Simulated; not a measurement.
**C2H6AlNO: molecular dynamics (part 1 of 2)**

System: C2H6AlNO.
Method: RKS revPBE/def2-SVP.

The geometry comes from this level: PBE0-D4/def2-TZVP. Figures and captions count atoms from 1; the log counts them from 0 in places.

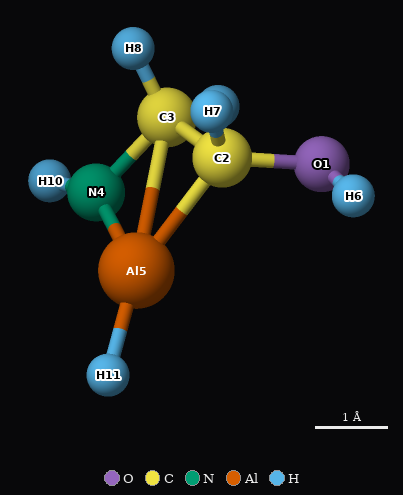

*The input geometry (ball-and-stick view, seen at a tilt; atoms are numbered from 1 in the order of the input). Sticks mark near contacts.*

## Input
```yaml
crystal:
  periodic: [false, false, false]
  atoms:
    - {symbol: O, position_ang: [-1.673806, 0.515349, 0.878518]}
    - {symbol: C, position_ang: [-0.508361, 0.697283, 0.073691]}
    - {symbol: C, position_ang: [0.694905, -0.011465, 0.740414]}
    - {symbol: N, position_ang: [1.151062, -0.955618, -0.291579]}
    - {symbol: Al, position_ang: [-0.117982, -0.543004, -1.440292]}
    - {symbol: H, position_ang: [-2.423409, 0.873198, 0.399223]}
    - {symbol: H, position_ang: [-0.297640, 1.766390, -0.047384]}
    - {symbol: H, position_ang: [1.480326, 0.700423, 1.024840]}
    - {symbol: H, position_ang: [0.339739, -0.511100, 1.649167]}
    - {symbol: H, position_ang: [1.959330, -1.517742, -0.090396]}
    - {symbol: H, position_ang: [-0.538664, -1.070612, -2.875703]}
basis:
  gaussian: {orbitals: def2-SVP}
hamiltonian: {xc: {name: revPBE}}
md: {timestep: 0.5 fs, n_steps: 20, ensemble: nvt_langevin, temperature: 500, initial_velocities: maxwell_boltzmann, friction: 0.01, seed: 745}
```

Run on 4 threads of Intel Xeon, 15 GiB of memory available, shared host.

Launch command:
```bash
dft run in.yaml --threads 4 --pin off --events-out ev --progress --plain --max-ram 10444MiB
```

## Log
```
Functional definition: revPBE
  name "revPBE"
  cite "Zhang & Yang, Phys. Rev. Lett. 80, 890 (1998) doi:10.1103/PhysRevLett.80.890"
  cite "Perdew, Burke & Ernzerhof, Phys. Rev. Lett. 77, 3865 (1996) doi:10.1103/PhysRevLett.77.3865"
  parameter kappa = 1.245
  parameter beta = 0.06672455060314922
  exchange = pbe_x(kappa = kappa, mu = beta*pi^2/3)
  correlation = pbe_c(beta = beta)
1172 factors; their error is unknown
mean field evaluation 1: about -12281.6161 eV, gradient 7.7e1 eV
mean field evaluation 2: about -12199.0329 eV, gradient 1.8e2 eV
mean field evaluation 4: about -12294.3832 eV, gradient 2.3e1 eV
mean field evaluation 8: about -12295.5493 eV, gradient 1.6e-1 eV
mean field evaluation 16: about -12295.4825 eV, gradient 2.7e-3 eV
mean field -12295.48254223 eV, -451.8506492495 hartree, gradient 8.9e-6 eV, S^2 0.000000; 0 other end points of the search recorded, 0 dependent functions left out
the calculation of the forces begins
reference -12295.48259059 eV, -451.8506510266 hartree; 23, 23 occupied and 81, 81 virtual orbitals, 1172 factors
md step     0: t =     0.00 fs  T =   454.5 K  F+E_penalty+E_count = -12295.48254223 eV  E_kin = 0.646300 eV  (30 SCF iters)
these checks for a lower state are left out or cut short: starts, cluster_reference, orbital_swaps, neighbouring_geometries, increment
1172 factors; their error is unknown
mean field -12295.48134969 eV, -451.8506054245 hartree, gradient 1.1e-5 eV, S^2 0.000000; 0 other end points of the search recorded, 0 dependent functions left out
[... from here on the field's lines of each further geometry are left out, up to the last ...]
md step     1: t =     0.50 fs  T =   496.8 K  F+E_penalty+E_count = -12295.48134969 eV  E_kin = 0.706432 eV  (33 SCF iters)
md step     2: t =     1.00 fs  T =   481.6 K  F+E_penalty+E_count = -12295.46834516 eV  E_kin = 0.684766 eV  (33 SCF iters)
md step     3: t =     1.50 fs  T =   473.8 K  F+E_penalty+E_count = -12295.44767758 eV  E_kin = 0.673670 eV  (33 SCF iters)
md step     4: t =     2.00 fs  T =   473.5 K  F+E_penalty+E_count = -12295.42343606 eV  E_kin = 0.673190 eV  (33 SCF iters)
md step     5: t =     2.50 fs  T =   446.6 K  F+E_penalty+E_count = -12295.39907017 eV  E_kin = 0.635053 eV  (33 SCF iters)
md step     6: t =     3.00 fs  T =   395.0 K  F+E_penalty+E_count = -12295.37507529 eV  E_kin = 0.561672 eV  (33 SCF iters)
md step     7: t =     3.50 fs  T =   412.9 K  F+E_penalty+E_count = -12295.35537174 eV  E_kin = 0.587137 eV  (33 SCF iters)
md step     8: t =     4.00 fs  T =   398.6 K  F+E_penalty+E_count = -12295.33931716 eV  E_kin = 0.566761 eV  (33 SCF iters)
md step     9: t =     4.50 fs  T =   393.5 K  F+E_penalty+E_count = -12295.32664426 eV  E_kin = 0.559539 eV  (33 SCF iters)
md step    10: t =     5.00 fs  T =   402.3 K  F+E_penalty+E_count = -12295.31910832 eV  E_kin = 0.571986 eV  (33 SCF iters)
md step    11: t =     5.50 fs  T =   400.6 K  F+E_penalty+E_count = -12295.31105649 eV  E_kin = 0.569610 eV  (33 SCF iters)
md step    12: t =     6.00 fs  T =   400.7 K  F+E_penalty+E_count = -12295.29695470 eV  E_kin = 0.569753 eV  (33 SCF iters)
md step    13: t =     6.50 fs  T =   399.7 K  F+E_penalty+E_count = -12295.27631018 eV  E_kin = 0.568315 eV  (33 SCF iters)
md step    14: t =     7.00 fs  T =   390.5 K  F+E_penalty+E_count = -12295.25139342 eV  E_kin = 0.555170 eV  (33 SCF iters)
md step    15: t =     7.50 fs  T =   366.4 K  F+E_penalty+E_count = -12295.23285306 eV  E_kin = 0.521028 eV  (33 SCF iters)
md step    16: t =     8.00 fs  T =   347.2 K  F+E_penalty+E_count = -12295.23064203 eV  E_kin = 0.493679 eV  (33 SCF iters)
md step    17: t =     8.50 fs  T =   358.8 K  F+E_penalty+E_count = -12295.24211965 eV  E_kin = 0.510232 eV  (33 SCF iters)
md step    18: t =     9.00 fs  T =   399.3 K  F+E_penalty+E_count = -12295.26241348 eV  E_kin = 0.567768 eV  (31 SCF iters)
md step    19: t =     9.50 fs  T =   396.6 K  F+E_penalty+E_count = -12295.28029499 eV  E_kin = 0.563884 eV  (33 SCF iters)
the calculation of the forces begins
reference -12295.28673785 eV, -451.8434535714 hartree; 23, 23 occupied and 81, 81 virtual orbitals, 1172 factors
1172 factors; their error is unknown
mean field evaluation 192: about -12295.3556 eV, gradient 1.6e-1 eV
mean field -12295.28668951 eV, -451.8434517947 hartree, gradient 2.5e-5 eV, S^2 0.000000; 1 other end points of the search recorded, 0 dependent functions left out
the calculation of the forces begins
reference -12295.28673785 eV, -451.8434535714 hartree; 23, 23 occupied and 81, 81 virtual orbitals, 1172 factors
md step    20: t =    10.00 fs  T =   415.5 K  F+E_penalty+E_count = -12295.28668951 eV  E_kin = 0.590793 eV  (31 SCF iters)
```

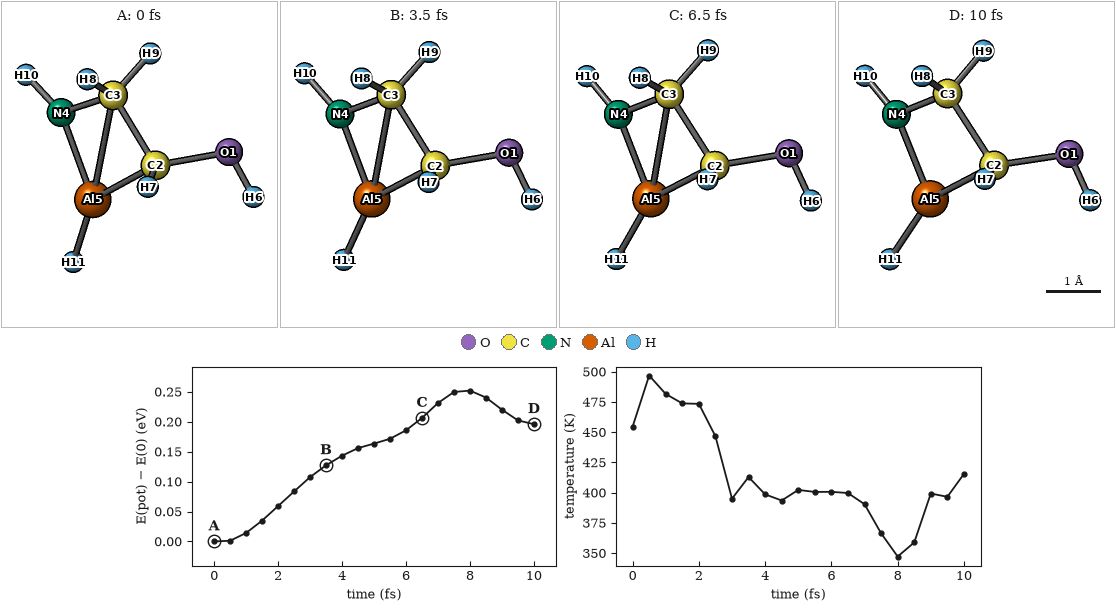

*Frames of the molecular dynamics (ball-and-stick, seen at a tilt) above the curves, on which the letters mark them.*

The trajectory kept here has 21 frames over 10 fs. The temperature starts at 455 K, ranges from 347 to 497 K and averages 389 K over the second half. The potential energy ends 0.196 eV above its first value. After an unweighted best fit of the last frame on the first, the root-mean-square displacement is 0.12 Å, and H11 has moved furthest (0.27 Å).

```
Total energy: -12295.28673785 eV, -451.8434535714 hartree
Atom 0 at    -1.691781     0.514798     0.949401 Å, force     0.724509    -0.161411    -0.107454 eV/Å
Atom 1 at    -0.536684     0.697181     0.090347 Å, force     0.785178     0.358775     0.833721 eV/Å
Atom 2 at     0.803602     0.007910     0.689393 Å, force    -1.228044     0.753897    -0.021064 eV/Å
Atom 3 at     1.203062    -0.858713    -0.382639 Å, force     0.783318    -1.144982    -0.019166 eV/Å
Atom 4 at    -0.171875    -0.598145    -1.432635 Å, force    -0.451337     0.508677    -1.208706 eV/Å
Atom 5 at    -2.398383     0.989919     0.487932 Å, force    -0.289240     0.092593    -0.032563 eV/Å
Atom 6 at    -0.250656     1.790402     0.067574 Å, force    -0.437535    -0.254200    -0.494504 eV/Å
Atom 7 at     1.588115     0.742450     0.941651 Å, force     0.160896     0.505478     0.044246 eV/Å
Atom 8 at     0.543540    -0.486809     1.625074 Å, force    -0.268423    -0.519514     0.723028 eV/Å
Atom 9 at     1.957882    -1.507614    -0.199759 Å, force     0.491173    -0.168676     0.009353 eV/Å
Atom 10 at    -0.272974    -1.098986    -2.978365 Å, force    -0.270495     0.029363     0.273108 eV/Å
Dipole moment:    -0.024508     0.025273    -0.083319 e Å
```

## Trajectory as extended XYZ (Å, eV, eV/Å), 19 of the 21 frames kept, from step=0 to step=20
```
11
Properties=species:S:1:pos:R:3:forces:R:3 step=0 time_fs=0.0 energy=-12295.48254 temperature=454.5
O    -1.6738    0.5153    0.8785    0.1230  -0.3802   0.6970
C    -0.5084    0.6973    0.0737   -0.3465  -0.0820   0.0117
C     0.6949   -0.0115    0.7404    0.0636  -0.0567  -0.2422
N     1.1511   -0.9556   -0.2916    0.1376  -0.1144   0.0123
Al   -0.1180   -0.5430   -1.4403   -0.4533   0.0721  -0.6434
H    -2.4234    0.8732    0.3992   -0.5278   0.2852  -0.4120
H    -0.2976    1.7664   -0.0474    0.1847   0.6576  -0.1174
H     1.4803    0.7004    1.0248    0.4465   0.3885   0.2222
H     0.3397   -0.5111    1.6492   -0.1859  -0.2307   0.5423
H     1.9593   -1.5177   -0.0904    0.5994  -0.4225   0.1621
H    -0.5387   -1.0706   -2.8757   -0.0414  -0.1169  -0.2327
11
Properties=species:S:1:pos:R:3:forces:R:3 step=1 time_fs=0.5 energy=-12295.48135 temperature=496.8
O    -1.6750    0.5165    0.8823    0.2599  -0.4757   0.7511
C    -0.5111    0.6953    0.0738   -0.2810  -0.1016   0.1129
C     0.6994   -0.0109    0.7381    0.1775   0.1632  -0.2418
N     1.1510   -0.9492   -0.2964    0.7977  -0.6405   0.1908
Al   -0.1198   -0.5461   -1.4390   -0.5193   0.1104  -0.7276
H    -2.4181    0.8764    0.4005   -0.6729   0.3401  -0.4726
H    -0.3005    1.7635   -0.0328    0.2063   0.7306  -0.1892
H     1.4960    0.7039    1.0129    0.2298   0.2600   0.2035
H     0.3472   -0.5083    1.6474   -0.1739  -0.2548   0.5979
H     1.9673   -1.5267   -0.0927    0.0360  -0.0170   0.0158
H    -0.5204   -1.0766   -2.8780   -0.0600  -0.1147  -0.2408
11
Properties=species:S:1:pos:R:3:forces:R:3 step=2 time_fs=1.0 energy=-12295.46834 temperature=481.6
O    -1.6761    0.5172    0.8863    0.3058  -0.5260   0.7420
C    -0.5139    0.6933    0.0737   -0.2048  -0.0769   0.2167
C     0.7042   -0.0103    0.7358    0.2762   0.3523  -0.1994
N     1.1510   -0.9427   -0.3015    1.3742  -1.1087   0.3611
Al   -0.1216   -0.5492   -1.4378   -0.5921   0.1496  -0.8192
H    -2.4145    0.8810    0.4017   -0.7216   0.3516  -0.4739
H    -0.3025    1.7618   -0.0182    0.2157   0.7568  -0.2557
H     1.5127    0.7074    1.0016    0.0038   0.1257   0.1848
H     0.3546   -0.5066    1.6470   -0.1426  -0.2482   0.5988
H     1.9747   -1.5349   -0.0954   -0.4367   0.3351  -0.1108
H    -0.5021   -1.0822   -2.8806   -0.0778  -0.1113  -0.2444
11
Properties=species:S:1:pos:R:3:forces:R:3 step=3 time_fs=1.5 energy=-12295.44768 temperature=473.8
O    -1.6771    0.5178    0.8902    0.2471  -0.5239   0.6716
C    -0.5168    0.6913    0.0739   -0.1093   0.0056   0.3032
C     0.7093   -0.0097    0.7334    0.3389   0.5009  -0.1119
N     1.1511   -0.9365   -0.3068    1.8671  -1.5131   0.5134
Al   -0.1234   -0.5525   -1.4367   -0.6689   0.1888  -0.9165
H    -2.4131    0.8868    0.4025   -0.6634   0.3135  -0.4097
H    -0.3030    1.7616   -0.0041    0.2072   0.7209  -0.3135
H     1.5289    0.7113    0.9916   -0.2137  -0.0073   0.1680
H     0.3613   -0.5069    1.6473   -0.0921  -0.2119   0.5527
H     1.9809   -1.5426   -0.0983   -0.8194   0.6324  -0.2174
H    -0.4842   -1.0876   -2.8837   -0.0934  -0.1057  -0.2398
11
Properties=species:S:1:pos:R:3:forces:R:3 step=4 time_fs=2.0 energy=-12295.42344 temperature=473.5
O    -1.6782    0.5180    0.8940    0.0869  -0.4675   0.5426
C    -0.5201    0.6894    0.0743    0.0179   0.1504   0.3763
C     0.7144   -0.0093    0.7312    0.3713   0.6060  -0.0026
N     1.1517   -0.9302   -0.3123    2.2506  -1.8380   0.6474
Al   -0.1254   -0.5557   -1.4355   -0.7399   0.2285  -1.0067
H    -2.4136    0.8937    0.4023   -0.5074   0.2260  -0.2815
H    -0.3021    1.7632    0.0095    0.1777   0.6121  -0.3638
H     1.5446    0.7138    0.9835   -0.4113  -0.1184   0.1529
H     0.3678   -0.5080    1.6489   -0.0345  -0.1622   0.4692
H     1.9859   -1.5484   -0.1018   -1.1024   0.8630  -0.3010
H    -0.4661   -1.0923   -2.8872   -0.1089  -0.1000  -0.2329
11
Properties=species:S:1:pos:R:3:forces:R:3 step=6 time_fs=3.0 energy=-12295.37507 temperature=395.0
O    -1.6801    0.5176    0.9013   -0.3615  -0.2700   0.2083
C    -0.5265    0.6859    0.0754    0.2882   0.5589   0.5032
C     0.7245   -0.0082    0.7274    0.3364   0.6840   0.2629
N     1.1536   -0.9187   -0.3230    2.6610  -2.2246   0.8452
Al   -0.1299   -0.5621   -1.4337   -0.8509   0.3111  -1.1469
H    -2.4192    0.9089    0.4034   -0.0528  -0.0225   0.0542
H    -0.2968    1.7710    0.0356    0.0739   0.2564  -0.4540
H     1.5717    0.7190    0.9680   -0.7168  -0.2816   0.1421
H     0.3806   -0.5108    1.6570    0.1064  -0.0165   0.1946
H     1.9881   -1.5547   -0.1102   -1.3443   1.0968  -0.3909
H    -0.4301   -1.0969   -2.8956   -0.1397  -0.0921  -0.2188
```

Time and hardware: the run behind this (11 atoms in its input) took 15 s on 4 threads of Intel Xeon Platinum 8488C. The machine was shared, so the time is rough. The program was a development build.
